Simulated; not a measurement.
# C3H11BSe: one molecule under many settings

How do the results and run time of C3H11BSe respond when the settings are drawn wide?

The runs use an electronic-structure code, Gaussian basis; the settings change from run to run.

### Step 1. The molecule

An earlier PBE0-D4 in a triple-zeta def2 set relaxation fixed the geometry.

16 atoms, charge 0, spin multiplicity 1.

Atoms are counted from 1 here; the program's logs count them from 0.

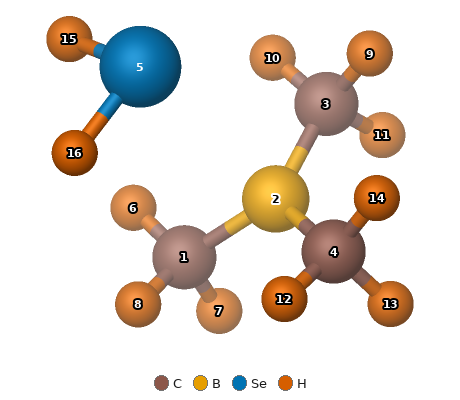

The geometry (carbon brown, boron amber, selenium blue, hydrogen orange); atoms are numbered from 1 in the order of the file.

### Step 2. r2SCANh/6-31G*

Options: the search for lower states set to full.

in.yaml reads:

```yaml
crystal:
  periodic: [false, false, false]
  atoms:
    - {symbol: C, position_ang: [-0.809107, 0.467391, -1.250683]}
    - {symbol: B, position_ang: [0.238946, -0.239611, -0.309593]}
    - {symbol: C, position_ang: [1.677114, 0.383980, -0.148284]}
    - {symbol: C, position_ang: [-0.016398, -1.723805, 0.154280]}
    - {symbol: Se, position_ang: [-0.813535, 0.978190, 2.284411]}
    - {symbol: H, position_ang: [-0.738190, 1.557922, -1.261459]}
    - {symbol: H, position_ang: [-0.581793, 0.137857, -2.275877]}
    - {symbol: H, position_ang: [-1.846362, 0.178359, -1.063702]}
    - {symbol: H, position_ang: [2.212132, 0.046609, 0.742825]}
    - {symbol: H, position_ang: [1.698890, 1.476151, -0.186333]}
    - {symbol: H, position_ang: [2.269579, 0.038270, -1.008741]}
    - {symbol: H, position_ang: [-1.070111, -1.970176, 0.308393]}
    - {symbol: H, position_ang: [0.331250, -2.374234, -0.662417]}
    - {symbol: H, position_ang: [0.552771, -2.018607, 1.039306]}
    - {symbol: H, position_ang: [-0.910513, 2.330998, 1.725337]}
    - {symbol: H, position_ang: [-2.217772, 0.708106, 1.956937]}
basis:
  gaussian: {orbitals: "6-31G*"}
hamiltonian: {xc: {name: r2SCANh}}
scf: {lower_state_search: full}
output: {forces: true}
```

The run is started by

```bash
$ dft run in.yaml --threads 4 --pin off --events-out ev --progress --plain --max-ram 11315MiB
```

The log of the run (excerpt; [...] marks lines left out):

```text
Functional definition: r2SCANh
  name "r2SCANh"
  cite "Bursch, Neugebauer, Ehlert & Grimme, J. Chem. Phys. 156, 134105 (2022) doi:10.1063/5.0086040"
  cite "Furness, Kaplan, Ning, Perdew & Sun, J. Phys. Chem. Lett. 11, 8208 (2020) doi:10.1021/acs.jpclett.0c02405"
  cite "Furness, Kaplan, Ning, Perdew & Sun, J. Phys. Chem. Lett. 11, 9248 (2020) doi:10.1021/acs.jpclett.0c03077"
  parent r2scan
[...]
1254 factors; integrals over basis functions are off by at most 7.1e-4 eV
[...]
mean field -69305.17602251 eV, -2546.9182420918 hartree, gradient 1.2e-5 eV, S^2 0.000000; 0 other end points of the search recorded, 0 dependent functions left out
[...]
reference -69305.17603106 eV, -2546.9182424058 hartree; 34, 34 occupied and 83, 83 virtual orbitals, 1254 factors
Total energy: -69305.17603106 eV, -2546.9182424058 hartree
Atom 0 at    -0.809107     0.467391    -1.250683 Å, force    -0.018792     0.007563    -0.052172 eV/Å
Atom 1 at     0.238946    -0.239611    -0.309593 Å, force    -0.016516     0.026657     0.093221 eV/Å
Atom 2 at     1.677114     0.383980    -0.148284 Å, force     0.054694    -0.004066    -0.033786 eV/Å
Atom 3 at    -0.016398    -1.723805     0.154280 Å, force     0.011478    -0.057644    -0.026121 eV/Å
Atom 4 at    -0.813535     0.978190     2.284411 Å, force     0.108582    -0.074950     0.087633 eV/Å
Atom 5 at    -0.738190     1.557922    -1.261459 Å, force    -0.005413     0.088393    -0.011848 eV/Å
Atom 6 at    -0.581793     0.137857    -2.275877 Å, force    -0.002667    -0.006415    -0.059435 eV/Å
Atom 7 at    -1.846362     0.178359    -1.063702 Å, force    -0.088176    -0.014506     0.002814 eV/Å
Atom 8 at     2.212132     0.046609     0.742825 Å, force     0.043782    -0.015652     0.065481 eV/Å
Atom 9 at     1.698890     1.476151    -0.186333 Å, force     0.014717     0.085455     0.001505 eV/Å
Atom 10 at     2.269579     0.038270    -1.008741 Å, force     0.048370    -0.008567    -0.043391 eV/Å
Atom 11 at    -1.070111    -1.970176     0.308393 Å, force    -0.078871    -0.031058     0.018247 eV/Å
Atom 12 at     0.331250    -2.374234    -0.662417 Å, force     0.013186    -0.052429    -0.037130 eV/Å
Atom 13 at     0.552771    -2.018607     1.039306 Å, force     0.034049    -0.027903     0.067210 eV/Å
Atom 14 at    -0.910513     2.330998     1.725337 Å, force    -0.025396     0.084593    -0.042125 eV/Å
Atom 15 at    -2.217772     0.708106     1.956937 Å, force    -0.093029     0.000531    -0.030103 eV/Å
Dipole moment:    -0.178708     0.140148    -0.026671 e Å
```

It took 2.4 s on 4 threads of Intel Xeon Platinum 8488C, shared host; peak memory 0.32 GiB.

Largest force 0.158 eV/Å, dipole 1.10 D.

### Step 3. revPBE/ANO-RCC-VTZP

Set apart from the defaults: coordinates scaled by 1.25, D3(BJ) dispersion.

in.yaml reads:

```yaml
crystal:
  periodic: [false, false, false]
  atoms:
    - {symbol: C, position_ang: [-1.011384, 0.584239, -1.563353]}
    - {symbol: B, position_ang: [0.298683, -0.299514, -0.386991]}
    - {symbol: C, position_ang: [2.096392, 0.479974, -0.185355]}
    - {symbol: C, position_ang: [-0.020498, -2.154756, 0.192851]}
    - {symbol: Se, position_ang: [-1.016919, 1.222737, 2.855514]}
    - {symbol: H, position_ang: [-0.922738, 1.947402, -1.576824]}
    - {symbol: H, position_ang: [-0.727242, 0.172321, -2.844846]}
    - {symbol: H, position_ang: [-2.307953, 0.222949, -1.329627]}
    - {symbol: H, position_ang: [2.765165, 0.058262, 0.928531]}
    - {symbol: H, position_ang: [2.123612, 1.845189, -0.232916]}
    - {symbol: H, position_ang: [2.836974, 0.047838, -1.260926]}
    - {symbol: H, position_ang: [-1.337639, -2.462720, 0.385491]}
    - {symbol: H, position_ang: [0.414063, -2.967792, -0.828022]}
    - {symbol: H, position_ang: [0.690964, -2.523258, 1.299132]}
    - {symbol: H, position_ang: [-1.138141, 2.913747, 2.156671]}
    - {symbol: H, position_ang: [-2.772215, 0.885133, 2.446171]}
basis:
  gaussian: {orbitals: ANO-RCC-VTZP}
hamiltonian: {xc: {name: revPBE}, dispersion: d3bj}
```

Same command.

The log of the run:

```text
Functional definition: revPBE
  name "revPBE"
  cite "Zhang & Yang, Phys. Rev. Lett. 80, 890 (1998) doi:10.1103/PhysRevLett.80.890"
  cite "Perdew, Burke & Ernzerhof, Phys. Rev. Lett. 77, 3865 (1996) doi:10.1103/PhysRevLett.77.3865"
  parameter kappa = 1.245
  parameter beta = 0.06672455060314922
  exchange = pbe_x(kappa = kappa, mu = beta*pi^2/3)
  correlation = pbe_c(beta = beta)
1984 factors; their error is unknown
mean field evaluation 1: about -70062.5056 eV, gradient 6.9e1 eV
mean field evaluation 2: about -70029.3439 eV, gradient 1.1e2 eV
mean field evaluation 4: about -70074.9587 eV, gradient 3.0e0 eV
mean field evaluation 8: about -70074.9938 eV, gradient 1.8e-1 eV
mean field evaluation 16: about -70074.9236 eV, gradient 2.8e-4 eV
mean field -70074.92360668 eV, -2575.2059440562 hartree, gradient 5.6e-5 eV, S^2 0.000000; 0 other end points of the search recorded, 0 dependent functions left out
reference -70074.92374121 eV, -2575.2059490001 hartree; 34, 34 occupied and 283, 283 virtual orbitals, 1984 factors
Total energy: -70075.66494840 eV, -2575.2331878621 hartree
Relativity: scalar
```

Wall time 5.5 s (4 threads of Intel Xeon Platinum 8488C, shared host); peak memory 0.75 GiB.

### Step 4. wB97M-V/cc-pVTZ

Options: unrestricted orbitals, high accuracy.

in.yaml reads:

```yaml
crystal:
  periodic: [false, false, false]
  atoms:
    - {symbol: C, position_ang: [-0.809107, 0.467391, -1.250683]}
    - {symbol: B, position_ang: [0.238946, -0.239611, -0.309593]}
    - {symbol: C, position_ang: [1.677114, 0.383980, -0.148284]}
    - {symbol: C, position_ang: [-0.016398, -1.723805, 0.154280]}
    - {symbol: Se, position_ang: [-0.813535, 0.978190, 2.284411]}
    - {symbol: H, position_ang: [-0.738190, 1.557922, -1.261459]}
    - {symbol: H, position_ang: [-0.581793, 0.137857, -2.275877]}
    - {symbol: H, position_ang: [-1.846362, 0.178359, -1.063702]}
    - {symbol: H, position_ang: [2.212132, 0.046609, 0.742825]}
    - {symbol: H, position_ang: [1.698890, 1.476151, -0.186333]}
    - {symbol: H, position_ang: [2.269579, 0.038270, -1.008741]}
    - {symbol: H, position_ang: [-1.070111, -1.970176, 0.308393]}
    - {symbol: H, position_ang: [0.331250, -2.374234, -0.662417]}
    - {symbol: H, position_ang: [0.552771, -2.018607, 1.039306]}
    - {symbol: H, position_ang: [-0.910513, 2.330998, 1.725337]}
    - {symbol: H, position_ang: [-2.217772, 0.708106, 1.956937]}
basis:
  gaussian: {orbitals: cc-pVTZ}
magnetization: {spin_polarized: true, initial_magnetization: 0}
hamiltonian: {xc: {name: wB97M-V}}
accuracy: high
```

The command is unchanged.

The log of the run (excerpt; [...] marks lines left out):

```text
Functional definition: wB97M-V
  name "wB97M-V"
  cite "Mardirossian & Head-Gordon, J. Chem. Phys. 144, 214110 (2016) doi:10.1063/1.4952647"
  cite "Becke, J. Chem. Phys. 107, 8554 (1997) doi:10.1063/1.475007"
  cite "Vydrov & Van Voorhis, J. Chem. Phys. 133, 244103 (2010) doi:10.1063/1.3521275"
  # Of w^i u^j: cxij and so on, Table III.
[...]
  gx(w, u) = 1 - cx + cx01*u + cx10*w
  gss(w, u) = css00 + css04*u^4 + css10*w + css20*w^2 + css43*w^4*u^3
  gos(w, u) = cos00 + cos10*w + (cos20 + cos21*u)*w^2 + (cos60 + cos61*u)*w^6
[...]
      + integral(e_c_pw_mod_opposite_spin*gos(b97_w_opposite, b97_u_opposite)) + vv10(b, c)
5741 factors; integrals over basis functions are off by at most 2.6e-8 eV
648 factors; integrals over basis functions are off by at most 2.6e-9 eV
[...]
mean field -69313.05976244 eV, -2547.2079641903 hartree, gradient 7.4e-8 eV, S^2 0.000000; 0 other end points of the search recorded, 0 dependent functions left out
reference -69313.05976830 eV, -2547.2079644058 hartree; 34, 34 occupied and 283, 283 virtual orbitals, 5741 factors
Total energy: -69313.05976830 eV, -2547.2079644058 hartree
```

Wall time 82 s (4 threads of Intel Xeon Platinum 8488C, shared host); peak memory 5.5 GiB.

⟨S²⟩ 0.000.

### Step 5. r2SCANh/aug-cc-pVTZ

Set apart from the defaults: atoms shaken by 0.03 Å, finite nuclei, D3(BJ) with three-body dispersion.

in.yaml reads:

```yaml
crystal:
  periodic: [false, false, false]
  atoms:
    - {symbol: C, position_ang: [-0.850669, 0.473700, -1.255102]}
    - {symbol: B, position_ang: [0.273062, -0.311667, -0.346549]}
    - {symbol: C, position_ang: [1.656856, 0.392972, -0.171399]}
    - {symbol: C, position_ang: [-0.010329, -1.753861, 0.148174]}
    - {symbol: Se, position_ang: [-0.815543, 0.995269, 2.230587]}
    - {symbol: H, position_ang: [-0.796885, 1.566670, -1.239317]}
    - {symbol: H, position_ang: [-0.567603, 0.179116, -2.307713]}
    - {symbol: H, position_ang: [-1.892492, 0.184456, -1.079801]}
    - {symbol: H, position_ang: [2.241545, 0.032901, 0.735548]}
    - {symbol: H, position_ang: [1.709256, 1.466037, -0.168971]}
    - {symbol: H, position_ang: [2.330675, 0.035197, -1.001423]}
    - {symbol: H, position_ang: [-1.110009, -1.989225, 0.363345]}
    - {symbol: H, position_ang: [0.334448, -2.379831, -0.689460]}
    - {symbol: H, position_ang: [0.545169, -2.015083, 1.024762]}
    - {symbol: H, position_ang: [-0.919199, 2.331764, 1.741249]}
    - {symbol: H, position_ang: [-2.249552, 0.703010, 1.962574]}
basis:
  gaussian: {orbitals: aug-cc-pVTZ, nuclear_model: gaussian}
hamiltonian: {xc: {name: r2SCANh}, dispersion: d3bjatm}
```

The command is unchanged.

The log of the run (excerpt; [...] marks lines left out):

```text
Functional definition: r2SCANh
  name "r2SCANh"
  cite "Bursch, Neugebauer, Ehlert & Grimme, J. Chem. Phys. 156, 134105 (2022) doi:10.1063/5.0086040"
  cite "Furness, Kaplan, Ning, Perdew & Sun, J. Phys. Chem. Lett. 11, 8208 (2020) doi:10.1021/acs.jpclett.0c02405"
  cite "Furness, Kaplan, Ning, Perdew & Sun, J. Phys. Chem. Lett. 11, 9248 (2020) doi:10.1021/acs.jpclett.0c03077"
  parent r2scan
[...]
1982 factors; their error is unknown
[...]
mean field -69315.86174957 eV, -2547.3109353182 hartree, gradient 8.2e-6 eV, S^2 0.000000; 0 other end points of the search recorded, 0 dependent functions left out
reference -69315.86177579 eV, -2547.3109362818 hartree; 34, 34 occupied and 462, 462 virtual orbitals, 1982 factors
Total energy: -69315.97553530 eV, -2547.3151168665 hartree
```

Wall time 13 s (4 threads of Intel Xeon Platinum 8488C, shared host); peak memory 1.9 GiB.

### Step 6. B3LYP5/cc-pVTZ

This run has finite nuclei, the search for lower states set to off.

in.yaml reads:

```yaml
crystal:
  periodic: [false, false, false]
  atoms:
    - {symbol: C, position_ang: [-0.809107, 0.467391, -1.250683]}
    - {symbol: B, position_ang: [0.238946, -0.239611, -0.309593]}
    - {symbol: C, position_ang: [1.677114, 0.383980, -0.148284]}
    - {symbol: C, position_ang: [-0.016398, -1.723805, 0.154280]}
    - {symbol: Se, position_ang: [-0.813535, 0.978190, 2.284411]}
    - {symbol: H, position_ang: [-0.738190, 1.557922, -1.261459]}
    - {symbol: H, position_ang: [-0.581793, 0.137857, -2.275877]}
    - {symbol: H, position_ang: [-1.846362, 0.178359, -1.063702]}
    - {symbol: H, position_ang: [2.212132, 0.046609, 0.742825]}
    - {symbol: H, position_ang: [1.698890, 1.476151, -0.186333]}
    - {symbol: H, position_ang: [2.269579, 0.038270, -1.008741]}
    - {symbol: H, position_ang: [-1.070111, -1.970176, 0.308393]}
    - {symbol: H, position_ang: [0.331250, -2.374234, -0.662417]}
    - {symbol: H, position_ang: [0.552771, -2.018607, 1.039306]}
    - {symbol: H, position_ang: [-0.910513, 2.330998, 1.725337]}
    - {symbol: H, position_ang: [-2.217772, 0.708106, 1.956937]}
basis:
  gaussian: {orbitals: cc-pVTZ, nuclear_model: gaussian}
hamiltonian: {xc: {name: B3LYP5}}
scf: {lower_state_search: off}
output: {forces: true}
```

Launched as before.

The log of the run (excerpt; [...] marks lines left out):

```text
Functional definition: B3LYP5
  name "B3LYP5"
  cite "Stephens, Devlin, Chabalowski & Frisch, J. Phys. Chem. 98, 11623 (1994) doi:10.1021/j100096a001"
  cite "Becke, Phys. Rev. A 38, 3098 (1988) doi:10.1103/PhysRevA.38.3098"
  cite "Lee, Yang & Parr, Phys. Rev. B 37, 785 (1988) doi:10.1103/PhysRevB.37.785"
  cite "Vosko, Wilk & Nusair, Can. J. Phys. 58, 1200 (1980) doi:10.1139/p80-159"
[...]
1775 factors; their error is unknown
[...]
mean field -69313.68356511 eV, -2547.2308885158 hartree, gradient 5.7e-6 eV, S^2 0.000000; 0 other end points of the search recorded, 0 dependent functions left out
[...]
reference -69313.68389103 eV, -2547.2309004930 hartree; 34, 34 occupied and 283, 283 virtual orbitals, 1775 factors
Total energy: -69313.68389103 eV, -2547.2309004930 hartree
Atom 0 at    -0.809107     0.467391    -1.250683 Å, force    -0.068454     0.040658    -0.099571 eV/Å
[...]
Atom 8 at     2.212132     0.046609     0.742825 Å, force    -0.001938     0.025598    -0.034570 eV/Å
Atom 9 at     1.698890     1.476151    -0.186333 Å, force     0.020420    -0.037154     0.006561 eV/Å
Atom 10 at     2.269579     0.038270    -1.008741 Å, force     0.006701     0.017709     0.023962 eV/Å
Atom 11 at    -1.070111    -1.970176     0.308393 Å, force     0.041350    -0.011147     0.002828 eV/Å
Atom 12 at     0.331250    -2.374234    -0.662417 Å, force    -0.012221    -0.005883     0.027321 eV/Å
Atom 13 at     0.552771    -2.018607     1.039306 Å, force    -0.029872    -0.009326    -0.029589 eV/Å
Atom 14 at    -0.910513     2.330998     1.725337 Å, force    -0.004479     0.084259    -0.013312 eV/Å
Atom 15 at    -2.217772     0.708106     1.956937 Å, force    -0.084089    -0.014667     0.000831 eV/Å
Dipole moment:    -0.140833     0.117049     0.025274 e Å
Checks for a lower state left out: stability, starts, cluster_reference, orbital_swaps, neighbouring_geometries, increment
```

Run time: 4.8 s. Hardware: 4 threads of Intel Xeon Platinum 8488C, shared host; peak memory 1.2 GiB.

Largest force 0.189 eV/Å, dipole 0.89 D.

### Step 7. PBEsol/def2-mTZVPP

Options: D4 dispersion.

Changes to in.yaml since step 6:

```diff
@@ -20,5 +20,4 @@
 basis:
-  gaussian: {orbitals: cc-pVTZ, nuclear_model: gaussian}
-hamiltonian: {xc: {name: B3LYP5}}
-scf: {lower_state_search: off}
+  gaussian: {orbitals: def2-mTZVPP}
+hamiltonian: {xc: {name: PBEsol}, dispersion: d4}
 output: {forces: true}
```

Same command.

The log of the run (excerpt; [...] marks lines left out):

```text
Functional definition: PBEsol
  name "PBEsol"
  cite "Perdew et al., Phys. Rev. Lett. 100, 136406 (2008) doi:10.1103/PhysRevLett.100.136406"
  cite "Perdew, Burke & Ernzerhof, Phys. Rev. Lett. 77, 3865 (1996) doi:10.1103/PhysRevLett.77.3865"
  parent pbesol
[...]
1734 factors; their error is unknown
[...]
mean field -69239.48845299 eV, -2544.5042684363 hartree, gradient 2.1e-5 eV, S^2 0.000000; 0 other end points of the search recorded, 0 dependent functions left out
[...]
reference -69239.48849707 eV, -2544.5042700566 hartree; 34, 34 occupied and 133, 133 virtual orbitals, 1734 factors
Total energy: -69239.61069892 eV, -2544.5087608917 hartree
Atom 0 at    -0.809107     0.467391    -1.250683 Å, force     0.226234    -0.147782     0.237187 eV/Å
Atom 1 at     0.238946    -0.239611    -0.309593 Å, force    -0.064427     0.074286     0.156574 eV/Å
[...]
Atom 6 at    -0.581793     0.137857    -2.275877 Å, force     0.054319    -0.089834    -0.322139 eV/Å
Atom 7 at    -1.846362     0.178359    -1.063702 Å, force    -0.339168    -0.103513     0.047960 eV/Å
Atom 8 at     2.212132     0.046609     0.742825 Å, force     0.182335    -0.118791     0.282882 eV/Å
Atom 9 at     1.698890     1.476151    -0.186333 Å, force     0.015293     0.353837    -0.027387 eV/Å
Atom 10 at     2.269579     0.038270    -1.008741 Å, force     0.196496    -0.096450    -0.257218 eV/Å
Atom 11 at    -1.070111    -1.970176     0.308393 Å, force    -0.341585    -0.090377     0.036394 eV/Å
Atom 12 at     0.331250    -2.374234    -0.662417 Å, force     0.101670    -0.214520    -0.240297 eV/Å
Atom 13 at     0.552771    -2.018607     1.039306 Å, force     0.194806    -0.103382     0.280669 eV/Å
Atom 14 at    -0.910513     2.330998     1.725337 Å, force    -0.037884     0.205768    -0.101582 eV/Å
Atom 15 at    -2.217772     0.708106     1.956937 Å, force    -0.220959    -0.021600    -0.069116 eV/Å
Dipole moment:    -0.174307     0.141758     0.009460 e Å
```

Wall time 1.4 s (4 threads of Intel Xeon Platinum 8488C, shared host); peak memory 0.25 GiB.

Largest force 0.391 eV/Å, dipole 1.08 D.

### Step 8. revPBE/def2-TZVP

Set apart from the defaults: D3(BJ) with three-body dispersion.

Changes to in.yaml since step 7:

```diff
@@ -20,4 +20,4 @@
 basis:
-  gaussian: {orbitals: def2-mTZVPP}
-hamiltonian: {xc: {name: PBEsol}, dispersion: d4}
+  gaussian: {orbitals: def2-TZVP}
+hamiltonian: {xc: {name: revPBE}, dispersion: d3bjatm}
 output: {forces: true}
```

Same command.

The log of the run (excerpt; [...] marks lines left out):

```text
Functional definition: revPBE
  name "revPBE"
  cite "Zhang & Yang, Phys. Rev. Lett. 80, 890 (1998) doi:10.1103/PhysRevLett.80.890"
  cite "Perdew, Burke & Ernzerhof, Phys. Rev. Lett. 77, 3865 (1996) doi:10.1103/PhysRevLett.77.3865"
[...]
1580 factors; their error is unknown
[...]
mean field -69311.57314379 eV, -2547.1533319626 hartree, gradient 5.0e-5 eV, S^2 0.000000; 0 other end points of the search recorded, 0 dependent functions left out
[...]
reference -69311.57320658 eV, -2547.1533342702 hartree; 34, 34 occupied and 204, 204 virtual orbitals, 1580 factors
Total energy: -69312.42783745 eV, -2547.1847413752 hartree
Atom 0 at    -0.809107     0.467391    -1.250683 Å, force    -0.004055     0.007349     0.028910 eV/Å
Atom 1 at     0.238946    -0.239611    -0.309593 Å, force    -0.045877     0.048789     0.082459 eV/Å
[...]
Atom 6 at    -0.581793     0.137857    -2.275877 Å, force     0.045835    -0.070990    -0.238168 eV/Å
Atom 7 at    -1.846362     0.178359    -1.063702 Å, force    -0.238085    -0.062214     0.038903 eV/Å
Atom 8 at     2.212132     0.046609     0.742825 Å, force     0.130154    -0.075352     0.202042 eV/Å
Atom 9 at     1.698890     1.476151    -0.186333 Å, force     0.010678     0.250421    -0.008894 eV/Å
Atom 10 at     2.269579     0.038270    -1.008741 Å, force     0.141897    -0.075423    -0.192783 eV/Å
Atom 11 at    -1.070111    -1.970176     0.308393 Å, force    -0.240335    -0.062028     0.035957 eV/Å
Atom 12 at     0.331250    -2.374234    -0.662417 Å, force     0.078020    -0.154970    -0.181389 eV/Å
Atom 13 at     0.552771    -2.018607     1.039306 Å, force     0.129982    -0.075703     0.202072 eV/Å
Atom 14 at    -0.910513     2.330998     1.725337 Å, force    -0.038393     0.259355    -0.122852 eV/Å
Atom 15 at    -2.217772     0.708106     1.956937 Å, force    -0.275716    -0.035362    -0.080761 eV/Å
Dipole moment:    -0.145324     0.122909     0.040987 e Å
```

Wall time 2 s (4 threads of Intel Xeon Platinum 8488C, shared host); peak memory 0.34 GiB.

Largest force 0.443 eV/Å, dipole 0.94 D.

(Continued in part 2 of 2.)
